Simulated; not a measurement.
# H_i (4-fold void) in MgS (F-43m), charge +1, part 2 of 2

How does the lattice of MgS (F-43m) respond to H_i (4-fold void) at charge +1, and which states lie at the filling edge? The model is a cell of 54 host atoms with 1 H put in.

Plane-wave PAW DFT, PBEsol; relaxation and single points of a defect supercell at fixed charge in a uniform background.

So far. Step 2 (Relaxation, PBEsol): Among the atoms that came to bonding distance: S24–H55 1.37 Å (from 2.83).

## 3. Single point on the relaxed structure

Level of this step: plane-wave PAW DFT, PBEsol; single point of a charged defect supercell on the structure relaxed with PBEsol.

Defect states can disperse in a cell of this size, so the energy is taken again at a 2×2×2 shifted mesh, on the relaxed structure. This run also reports how far each state near the gap is spread.

The sampling is now a 2×2×2 shifted mesh.

Contents of qp1.point/input.yaml:

```yaml
crystal:
  checkpoint: "../qp1.relax_smeared.run"
  host: checkpoint
total_charge: 1
basis:
  ecutwfc: 420
  xc_grid: 2
hamiltonian:
  xc: pbesol
kpoints:
  mp_grid: { grid: [2, 2, 2], shift: [0.5, 0.5, 0.5] }
scf:
  occupations: { method: fermi_dirac, width: 0.01 }
  max_iter: 60
output:
  forces: true
  eigenvalues: true
  charged_corrections:
    epsilon: 4.14
    static_epsilon: 6.69
    defect_position: [0.25, 0.25, 0.916667]
  eigenstates: { localisation: true }
  populations: true
  band_densities: [{ bands: [v1, v1] }, { bands: [c1, c1] }]
  write_density: true
  write_potential: true
  volumetric_format: npy
checkpoint:
  read: "../qp1.relax_smeared.run"
  write: "../qp1.point.run"
  compress: false
  write_wavefunctions: false
  write_every: 100000
```

On the command line:

```bash
dft run input.yaml --threads 4 --pin off --max-ram 7536MiB --backend cpu --events-out ev --progress --plain --runs-dir out
```

Numbers of over 12 decimals in the logs are rounded to 6 here.

The log of the run:

```text
[...]
crystal.checkpoint: the structure is that of <dir>, a `relax` run, at its step 19: its result, under pbesol at a charge of 1 e; 55 atoms read, 0 with a starting moment; crystal.structure_sha256 for this input is
[...]
Crystal: 55 atoms, lattice volume = 1218.435 Å³
Basis set: ecut = 420 eV, 23589 PW (Γ), exchange–correlation on 162×162×162 points (8 copies of the dense FFT grid, shifted against one another)
Bands: 271, of which v1, the nominal top of the filled ones, is band 216 counted from 1 (215 counted from 0)
Symmetry: 1 space group operations
[...]
k-points: 4 of 8 (time reversal used)
[...]
iter 1 solved again at ethr=2.22e-5 eV; its pass at ethr=3.10e-3 eV (dr2=9.60e-2 eV) is discarded
[...]
SCF iter   7: F=-75613.051326 eV  HF=-75613.051326 eV  |F-HF|=1.27e-9  |Δ(HF+E_count)|=   6.31e-8  Δρ=6.91e-7  dr2=5.32e-9  ethr=2.31e-11  ⟨swp⟩=16.8  Hψ=8213  notcnv=0
SCF 1 converged in 7 iterations: F = -75613.051326 eV  dr2 = 5.32e-9
[...]
SCF converged after 7 iterations
Free energy (F): -75613.051326 eV
[...]
Internal energy: -75613.051326 eV  (E = F + TS)
E sigma→0 (E₀):  -75613.051326 eV
Fermi energy:    4.903031 eV
[...]
--- Forces (eV/Å), atoms counted from 1 ---
  atom   1  Mg    -0.00030187     0.00027232     0.00529712
  atom   2  S      0.00785345    -0.03142036    -0.00756023
  [... 4 atoms left out ...]
  atom   7  Mg    -0.00555409     0.00012621    -0.00000838
  atom   8  S      0.00495151     0.00081178     0.00105394
  [... 3 atoms left out ...]
  atom  12  S      0.00785376    -0.00782327    -0.03144493
  [... 6 atoms left out ...]
  atom  19  Mg    -0.01652156    -0.00398116     0.01593782
  atom  20  S      0.01440054    -0.00288320     0.00310750
  [... 3 atoms left out ...]
  atom  24  S     -0.16183501     0.16167420     0.16130767
  atom  25  Mg    -0.00776418    -0.00202544    -0.00215096
  [... 3 atoms left out ...]
  atom  29  Mg    -0.01644528     0.01632104    -0.00331144
  [... 25 atoms left out ...]
  atom  55  H      0.08194915    -0.08214674    -0.08255795
  max |Σ_I F_I| component: 6.09e-6 eV/Å
--- Charged-cell corrections in eV (Makov–Payne, q = +1.000 e, ε = 4.140 of the electrons, 6.690 with the ions) ---
[...]
E_corr1          = +0.470284  (monopole, q²α_M/2εL)
  F Makov-Payne    = n/a  (the rows are of the electrons' constant alone; dft place-levels tells what screens the charge)
[...]
--- Band table (eV) ---
[...]
[... further k-points left out ...]
--- Löwdin populations: 55 sites ---
  site symbol       q [e]
     0     Mg      8.5898
     1      S      7.2705
  [... 4 atoms left out ...]
     6     Mg      8.5899
     7      S      7.2740
  [... 3 atoms left out ...]
    11      S      7.2704
  [... 6 atoms left out ...]
    18     Mg      8.5867
    19      S      7.2725
  [... 3 atoms left out ...]
    23      S      6.7725
    24     Mg      8.5884
  [... 3 atoms left out ...]
    28     Mg      8.5866
  [... 25 atoms left out ...]
    54      H      0.8588
  spilling = 0.007782 (of n_electrons = 432.000000)
--- Band densities, each state counted as filled ---
  window                                       electrons  max residual (eV)  cut levels
  bands: [v1, v1]                               2.000000             2.0e-9           0
  bands: [c1, c1]                               2.000000             2.9e-4           0
```

Elapsed: 48 s, on 4 threads of Intel Xeon Platinum 8488C (Sapphire Rapids), shared host; peak memory 5.4 GiB; 2.9 min of CPU time.

Under PBEsol at a 2×2×2 shifted mesh the largest force component on this structure is 0.16 eV/Å, so it isn't at rest in these settings.

States next to the filling edge at the first k-point, on the run's own zero (eigenstates.tsv). The participation number counts the atoms that a state is spread over, of 55; bands count from 0.

| spin | band | energy (eV) | occupation | participation | largest share on | share |
| --- | --- | --- | --- | --- | --- | --- |
| both | 210 | 2.893 | 2.00 | 25.9 | S34 | 0.09 |
| both | 211 | 2.899 | 2.00 | 28.9 | S46 | 0.05 |
| both | 212 | 2.960 | 2.00 | 32.8 | S38 | 0.05 |
| both | 213 | 2.964 | 2.00 | 32.2 | S8 | 0.05 |
| both | 214 | 3.118 | 2.00 | 28.5 | S8 | 0.06 |
| both | 215 | 3.120 | 2.00 | 27.6 | S26 | 0.06 |
| both | 216 | 6.680 | 0.00 | 25.3 | Mg41 | 0.12 |
| both | 217 | 7.023 | 0.00 | 16.3 | Mg41 | 0.15 |
| both | 218 | 7.395 | 0.00 | 44.3 | Mg41 | 0.07 |
| both | 219 | 7.449 | 0.00 | 49.6 | Mg19 | 0.03 |
| both | 220 | 7.479 | 0.00 | 51.2 | Mg33 | 0.03 |

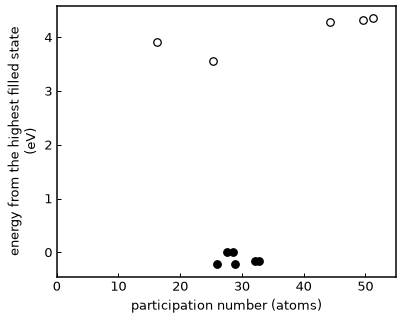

States next to the filling edge at the first k-point: energy against spread. Filled marks are occupied, open marks empty.

Under PBEsol at the first k-point of a 2×2×2 shifted mesh, the highest filled state is spread over 28 of 55 atoms, and the lowest empty one, 3.56 eV above it, is spread over 25 of 55 atoms.

Löwdin populations of the atoms near the centre, and their excess over far atoms of the same element, which can also hold differences between inequivalent host sites (the log counts sites from 0):

| atom | distance from the centre (Å) | electrons | excess |
| --- | --- | --- | --- |
| H55 | 2.27 | 0.859 | - |
| Mg7 | 2.46 | 8.590 | 0.000 |
| Mg25 | 2.50 | 8.588 | -0.001 |
| Mg19 | 2.51 | 8.587 | -0.003 |
| Mg29 | 2.52 | 8.587 | -0.003 |
| S24 | 2.60 | 6.773 | -0.500 |
| S2 | 2.81 | 7.271 | -0.002 |
| S12 | 2.81 | 7.270 | -0.002 |

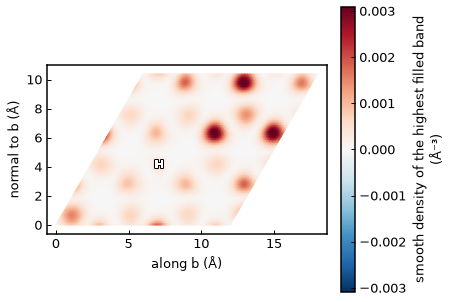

Smooth density of the highest filled band in the bc plane at fractional x = 0.250, through the centre, with atoms of H within 0.45 Å of it.

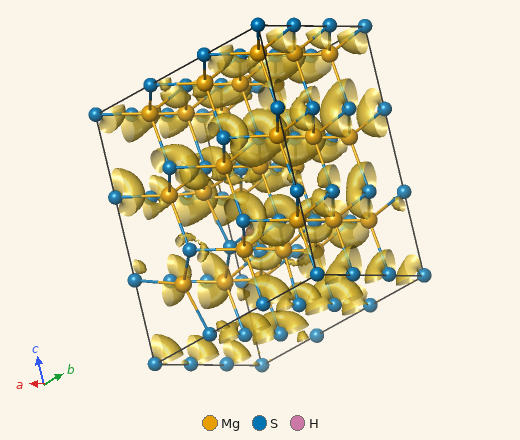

Surface of smooth density of the highest filled band = 0.0069 Å⁻³, which holds about 50 % of the integral of its size. Bonds to atoms that aren't drawn are left out.

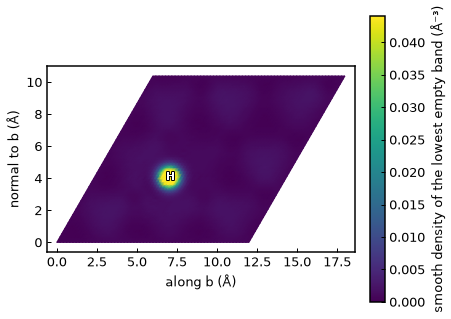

Smooth density of the lowest empty band in the bc plane at fractional x = 0.250, through the centre, with atoms of H within 0.45 Å of it.

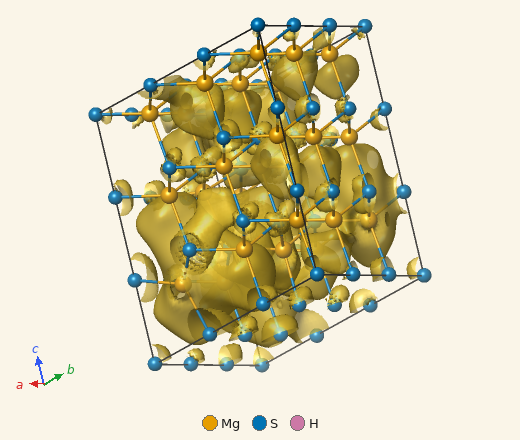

Surface of smooth density of the lowest empty band = 0.0015 Å⁻³, which holds about 70 % of the integral of its size. Bonds to atoms that aren't drawn are left out.

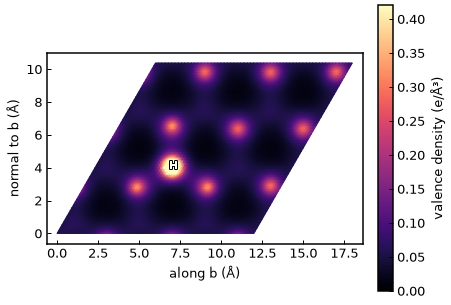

Valence density in the bc plane at fractional x = 0.250, through the centre, with atoms of H within 0.45 Å of it. It is the smooth field of the valence electrons, not physical close to the nuclei.

From the caveats of place-levels on the PBEsol run of this state at a 2×2×2 shifted mesh, each cut to its opening words:

- charge +1: it parts from the run at its places by a charge that spreads by about 3.4 Å along one vector (1.7 Å or more is wide), by its potential at epsilon 4.14, taken [...]
- charge +1: the far atoms show a dipole or second moment of the defect's charge, for which the correction takes or leaves out 0.189 eV: further moments aren't read, and [...]
- charge +1: its displacements don't fall off away from the defect: farther atoms stand 0.021 Å off the host's places

## 4. Outcome

* charge: +1
* total moment: none, the run has no spin polarisation
* energy gained in the first finished relaxation of this state as set up: 2.98 eV, from the start as set up
* largest displacement from the places given at the start: 2.27 Å
* neighbours of H55: S 1.37, Mg 2.64, Mg 2.64, Mg 2.65, S 2.77, S 2.77, S 2.77 Å
* highest filled state at the first k-point: spread over 28 of 55 atoms
* lowest empty state at the first k-point: 3.56 eV above it, spread over 25 of 55 atoms

**Reading.** At charge +1 the cell relaxes by 2.98 eV from its start (a figure that depends in part on that start) in its first finished relaxation; after the last one (PBEsol) atoms stand up to 2.27 Å from the places given at the start; at the first k-point the highest filled state is spread over 28 of 55 atoms and the lowest empty one lies 3.56 eV above it. place-levels (PBEsol) holds charge +1 at 0 μB. The energy fell by 2.982 eV from the randomly displaced start; against the sites as typed, H55 ends farthest off, by 2.27 Å, once the mean shift is taken out. H55 ends 2.27 Å from where it was put, so the defect's name tells the start alone. Against a neutral run at the same places, place-levels reads the difference in charge as wide (3.38 Å where it is widest against the cell, wide from 1.70 Å); the carrier so read can be that of either run. What this leaves open: PBEsol makes the gap too small and tends to spread out bound carriers; force components of up to 0.16 eV/Å remain in a run at the final settings.

[Logs are printed without paths, hosts, clocks, repeated set-up lines and the standing remarks that a program may print on its own settings, such as how far it seeks lower states.]

[Hosts, paths, dates, database ids (printed as entryN), source tags and the programs' standing remarks are cut or masked in the printed files.]

[A defect's name tells the site on which it was built; relaxed atoms can leave that site.]

[For some hosts the program warned that the k-mesh of the response run may be too coarse for force constants and the static dielectric constant; such warnings are not shown here.]
